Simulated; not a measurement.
# GaAs (F-43m): phonons and vibrational spectra, part 3 of 3

Aim: the vibrations of GaAs (F-43m), their spectra, and whether the structure is stable.

DFT LDA, scalar-relativistic, plane waves, PAW; PAW set soft_1.

So far, highest frequency on the path or at a solved wavevector (cm⁻¹): step 7 (the dispersion) 286. The relaxed cell has a = 5.603 Å (conventional setting).

**8. The same by displaced supercells**

Finite displacements in a 2×2×2 supercell give force constants from forces alone. They are exact at the wavevectors that the supercell holds, where they check the linear-response result.

Contents of input.yaml:

```yaml
crystal:
  lattice:
    - [0.0, 2.8016813138, 2.8016813138]
    - [2.8016813138, 0.0, 2.8016813138]
    - [2.8016813138, 2.8016813138, 0.0]
  atoms:
    - { symbol: Ga, position: [0.0, 0.0, 0.0] }
    - { symbol: As, position: [0.25, 0.25, 0.25] }
kpoints:
  mp_grid: { grid: [20, 20, 20] }
hamiltonian:
  xc: lda
  pseudopotentials: { kind: paw, paw: { folder: soft_1 }, xc_functional: pbe }
scf:
  occupations: { method: fixed }
output:
  eigenvalues: true
phonons:
  method: fd
  supercell: [2, 2, 2]
  temperatures: { t_max: 1000, t_step: 50 }
  qpath:
    path:
      - [[0.0, 0.0, 0.0], [-0.5, -0.5, 0.0], [-0.375, -0.375, 0.25]]
      - [[-0.375, 0.0, 0.375], [0.0, 0.0, 0.0], [0.0, 0.0, 0.5], [-0.5, -0.25, 0.25], [-0.5, -0.5, 0.0]]
    npoints: 10
  non_analytic_term:
    high_frequency_dielectric_tensor: [[13.9726, 0.0, 0.0], [0.0, 13.9726, 0.0], [0.0, 0.0, 13.9726]]
    born_effective_charges:
      - { species: Ga, tensor: [[2.0604, 0.0, 0.0], [0.0, 2.0604, 0.0], [0.0, 0.0, 2.0604]] }
      - { species: As, tensor: [[-2.0604, 0.0, 0.0], [0.0, -2.0604, 0.0], [0.0, 0.0, -2.0604]] }
    source: "zone-centre run at this cell"
```

On the command line:

```console
dft run input.yaml --threads 8 --pin off --max-ram 16384MiB --backend cpu --events-out ev --progress --plain --runs-dir out
```

Numbers of over 12 decimals in the logs are rounded to 6 here.

The log of the run:

```text
[...]
Crystal: 16 atoms, lattice volume = 351.865 Å³
Basis set: ecut = 420 eV, 6855 PW (Γ)
Bands: 135, of which v1, the nominal top of the filled ones, is band 112 counted from 1 (111 counted from 0)
Symmetry: 192 space group operations
k-points: 47 of 1000 (time reversal used)
[...]
SCF iter   1: F=—  HF=-67850.460094 eV  |F-HF|=—  |Δ(HF+E_count)|=         —  Δρ=2.14e-8  dr2=1.26e-12  ethr=1.00e-12  ⟨swp⟩=3.0  Hψ=16050  notcnv=0
[...]
SCF iter   2: F=-67850.460094 eV  HF=-67850.460094 eV  |F-HF|=0.00e0  |Δ(HF+E_count)|=    0.00e0  Δρ=1.07e-8  dr2=1.89e-13  ethr=1.00e-12  ⟨swp⟩=3.9  Hψ=17612  notcnv=0
SCF 1 converged in 2 iterations: F = -67850.460094 eV  dr2 = 1.89e-13
[...]
Symmetry: 6 space group operations
k-points: 116 of 1000 (time reversal used)
[...]
SCF iter   8: F=-67850.460062 eV  HF=-67850.460062 eV  |F-HF|=2.91e-11  |Δ(HF+E_count)|=  2.91e-11  Δρ=2.50e-8  dr2=2.29e-12  ethr=1.00e-12  ⟨swp⟩=5.0  Hψ=81575  notcnv=0
SCF 2 converged in 8 iterations: F = -67850.460062 eV  dr2 = 2.29e-12
[...]
SCF iter   4: F=-67850.460062 eV  HF=-67850.460062 eV  |F-HF|=1.46e-11  |Δ(HF+E_count)|=  1.46e-11  Δρ=3.89e-8  dr2=2.22e-12  ethr=1.00e-12  ⟨swp⟩=5.9  Hψ=71303  notcnv=0
SCF 3 converged in 4 iterations: F = -67850.460062 eV  dr2 = 2.22e-12
[...]
SCF iter   8: F=-67850.460059 eV  HF=-67850.460059 eV  |F-HF|=1.46e-11  |Δ(HF+E_count)|=    0.00e0  Δρ=1.50e-8  dr2=1.02e-12  ethr=1.00e-12  ⟨swp⟩=5.3  Hψ=69891  notcnv=0
SCF 4 converged in 8 iterations: F = -67850.460059 eV  dr2 = 1.02e-12
[...]
SCF iter   3: F=-67850.460059 eV  HF=-67850.460059 eV  |F-HF|=0.00e0  |Δ(HF+E_count)|=  2.91e-11  Δρ=3.40e-8  dr2=2.75e-12  ethr=1.00e-12  ⟨swp⟩=5.0  Hψ=76827  notcnv=0
SCF 5 converged in 3 iterations: F = -67850.460059 eV  dr2 = 2.75e-12
[...]
SCF converged after 2 iterations
Free energy (F): -67850.460094 eV
[...]
Internal energy: -67850.460094 eV  (E = F + TS)
E sigma→0 (E₀):  -67850.460094 eV
Fermi energy:    7.971421 eV
[...]
--- Band table (eV; the first three rows and the last of 47) ---
  k-point 0: bands = [... 108 lower, 6.7865, 7.9714, 7.9714, 7.9714, 8.4615, 8.8975, 8.8975, 8.8975, ... 19 higher]
  k-point 1: bands = [... 108 lower, 6.8070, 7.3157, 7.9265, 7.9265, 8.9182, 8.9831, 9.1808, 9.1808, ... 19 higher]
  k-point 2: bands = [... 108 lower, 6.8677, 6.8677, 7.8047, 7.8047, 8.9794, 9.4361, 9.4675, 9.4675, ... 19 higher]
  k-point 46: bands = [... 108 lower, 6.5060, 6.5060, 6.7140, 6.7140, 10.6644, 10.6644, 11.0318, 11.0318, ... 19 higher]
--- Phonons: 4 displaced members + reference (amplitude 0.0025 Å, Σ member SCF iterations 23) ---
  symmetry images taken by strict's conditions (phonons.symmetry_images: auto; settled by the asymmetry read); asymmetry of the core-correction force 2.4e-7 eV/Å at the most on a site, 2.3e-6 eV/Å summed over every site of the supercell
  ASR residual: 2.894e-5 → 0.000e0 eV/Å²; symmetrization residual: 8.821e-6 eV/Å²
  largest component of a force at the reference: 8.7e-18 eV/Å
  ASR residual per site (eV/Å²): 2.89e-5 2.76e-5
  Γ frequencies (cm⁻¹): 0.00 0.00 0.00 268.68 268.68 268.68
[...]
```

The job ended after 3.9 min (8 threads of Intel Xeon at 2.70GHz, shared host; peak memory 4.8 GiB; 29 min of CPU time).

This step gave:

| Property | Result |
| --- | --- |
| atoms in the supercell | 16 |
| sum-rule residual before enforcement | 2.89e-5 eV/Å² |

Interpolated from a 2×2×2 supercell, rough between the solved points, with the LO-TO term (at Γ the limit along the path; where Γ stands inside the path, tables give the limit on arrival). The phonon branches at the labelled points (cm⁻¹):

```csv
point,branch 1,branch 2,branch 3,branch 4,branch 5,branch 6
Γ,0,0,0,269,269,286
X,75,75,221,236,254,254
U,72,119,204,221,256,264
jump to K,72,119,204,221,256,264
Γ,0,0,0,269,269,286
L,60,60,206,237,262,262
W,95,115,209,209,258,264
X,75,75,221,236,254,254
```

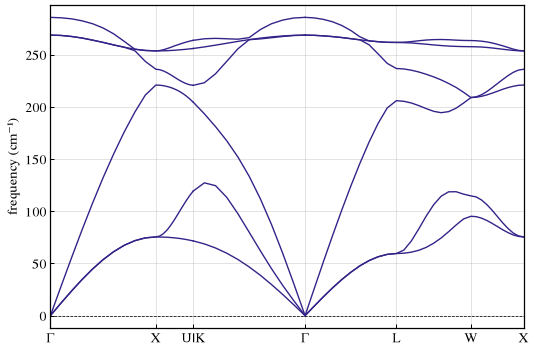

Phonon branches along the path.

Tetrahedra on a 20×20×20 mesh, mean over bins of 5 cm-1. Interpolated from a 2×2×2 supercell, rough between the solved points. Phonon density of states against wavenumber; read off at these points:

```csv
wavenumber (cm⁻¹),phonon density of states (1/cm⁻¹/cell)
2,3.0e-5
18,0.00138
38,0.00759
52,0.0200
62,0.0431
68,0.0424
88,0.0202
102,0.0164
118,0.0206
138,0.00407
152,0.00583
172,0.01
188,0.0176
192,0.0280
202,0.0130
222,0.0162
238,0.0223
252,0.0222
262,0.242
272,0.0122
288,1.5e-4
```

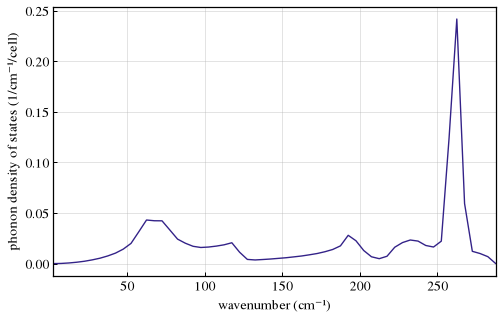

Phonon density of states against wavenumber.

At Γ the two methods differ by at most 0.0 cm⁻¹.

**9. Outcome**

```
space group after relaxation (within 0.01 Å)            : F-43m
volume per atom                                         : 22.0 Å³
gap on the k-mesh                                       : 0.490 eV
highest optical mode at the zone centre (no LO-TO term) : 269 cm⁻¹
top of the zone-centre spectrum with the field          : 286 cm⁻¹
lowest optical zone-centre mode                         : 269 cm⁻¹
mean high-frequency dielectric constant                 : 14.0
mean static dielectric constant                         : 15.8
largest Born charge (third of the trace)                : 2.06 e
lowest mode on the q mesh (acoustic modes at Γ apart)   : 50.5 cm⁻¹
highest frequency on the path or at a solved wavevector : 286 cm⁻¹
zero-point energy per atom                              : 33.7 meV
heat capacity at 300 K                                  : 23.2 J/(mol atoms K)
vibrational entropy at 300 K                            : 32.7 J/(mol atoms K)
Debye temperature (second moment)                       : 369 K
imaginary modes on the 4×4×4 q mesh                     : none
```

What this shows: The structure is a minimum as far as tested: no mode is imaginary at the 8 irreducible wavevectors of the 4×4×4 mesh, and the softest away from the acoustic zeros lies at 50 cm⁻¹. Without the field, the optical modes at Γ form one degenerate level at 269 cm⁻¹. With the macroscopic field of the longitudinal modes the top of the zone-centre spectrum lies at 286 cm⁻¹, against 269 cm⁻¹ without it. Lattice motion raises the mean dielectric constant from 13.97 to 15.79. The strongest infrared line is at 269 cm⁻¹. Finite displacements and linear response differ by 0.0 cm⁻¹ in the highest zone-centre mode. With the field response the log warns that the k mesh is coarse for the force constants too, so the frequencies may not be converged. The program warns that the interpolation holds no quadrupole term, so branches close to Γ can be off in this crystal. The PAW files were made for PBE and serve the other functionals too. These are harmonic frequencies at zero temperature: anharmonic shifts, linewidths and thermal expansion are left out.

Calculation against experiment:

| quantity | measured | LDA, PAW; PAW set soft_1 |
| --- | --- | --- |
| lattice constant a (Å) | 5.653 | 5.603 (-0.9 %) |
| band gap (direct gap) (eV) | 1.418 | 0.49 (-0.93 eV) |

Measured values from pmc:9457441 (2022) and arxiv:0805.2212 (2008).

**Verdict.** The lattice constant a is off by -0.9 %: fair agreement. The band gap is off by -0.93 eV: a clear miss. Local and semilocal functionals usually give gaps below the measured ones. An optical gap can lie under the band gap by the exciton's binding. Zero-point and thermal motion shift the measured gap. The grades are ours: good and fair within 0.7 and 1.5 % for the lattice constant a. For lattice constants the calculation has a static lattice, without zero-point motion or thermal expansion.

[Logs are printed without paths, hosts, clocks, repeated set-up lines and the standing remarks that a program may print on its own settings, such as how far it seeks lower states.]

[Hosts, paths, dates, database ids (printed as entryN), source tags and the programs' standing remarks are cut or masked in the printed files.]
